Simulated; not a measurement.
# Free energy of CaSe against volume

CaSe in the cubic space group Fm3̄m. Phonons at six volumes (LDA) give the vibrational free energy that is added to the static energy. Triangles mark the minima; the curves are shifted so that they don't overlap.

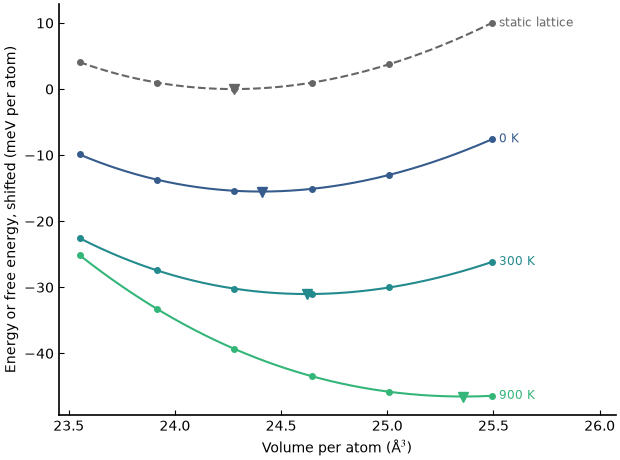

Zero-point vibrations alone move the best volume from 24.28 to 24.41 Å³ per atom, by 0.54 %. At 900 K the minimum lies at 25.36 Å³, 3.9 % above that at 0 K. Where phonons soften on expansion, a larger volume gains entropy, and with temperature that outweighs the elastic cost.

Unless a measurement is named, the values are calculated.

Measured cost: 1.7 min on 4 threads of Arm Neoverse V2, shared host (DFPT phonons, LDA, CaSe, 2 atoms, k-mesh 8×8×8, cutoff 420 eV, q-mesh 4×4×4).
